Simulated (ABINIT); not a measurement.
# Band structure of Li₃BrO

Li₃BrO, cubic, space group Pm3̄m (No. 221), a = 3.949 Å. These bands were calculated in ABINIT with the LDA functional (a plane-wave cutoff of 980 eV). Dots are the computed points. Zero is the top of the valence band.

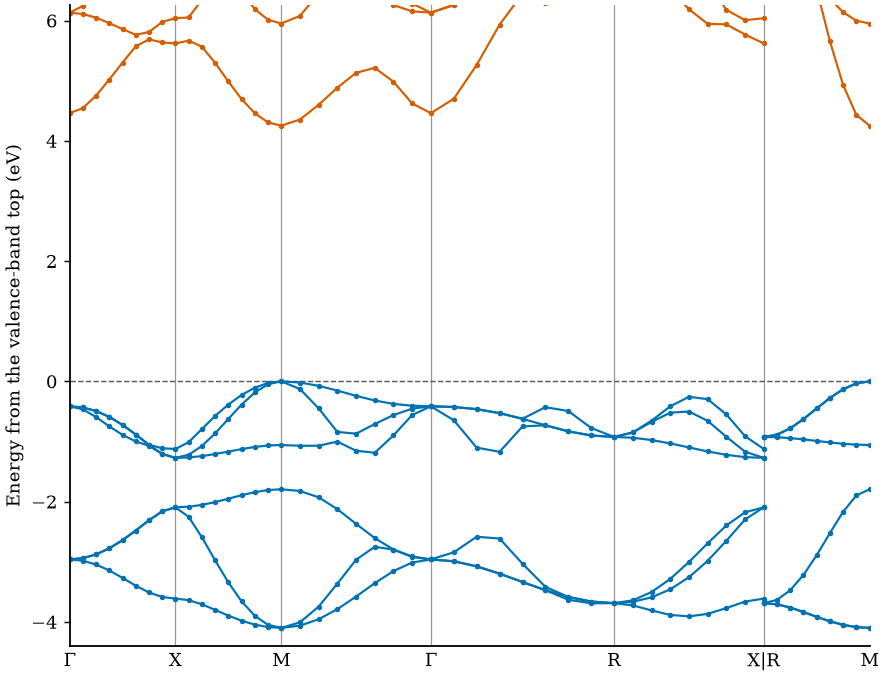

Both band edges lie at M on this path. The smallest gap on the path, 4.25 eV, is a vertical one to within 0.01 eV. The top valence bands (3 of them) reach down to −1.3 eV. A gap of 0.5 eV parts them from the next set. LDA as a rule gives too small a gap, so the measured one is probably larger. The run leaves out spin–orbit coupling, which splits some of these bands by up to a few tenths of an eV. Whether Li₃BrO takes this structure at room conditions isn't tested here.

```
point  highest filled (eV)  lowest empty (eV)  difference (eV)
    Γ                −0.41               4.46             4.88
    X                −1.13               5.62             6.75
    M                 0.00               4.25             4.25
    R                −0.92               8.03             8.95
```

Some of these levels lie outside the frame of the plot.

Wall times in the study that this comes from, which may hold more runs than are used here (ABINIT, LDA, Li3BrO, 5 atoms, cutoff 36 Ha), all on 1 thread of Arm Neoverse V1, shared host:

| run | k-mesh | wall time |
| --- | --- | --- |
| SCF | 6×6×6 | 46 s |
| bands | – | 56 s |

Each time is that of one step. Some steps read the files of earlier runs, which need not all be listed here.
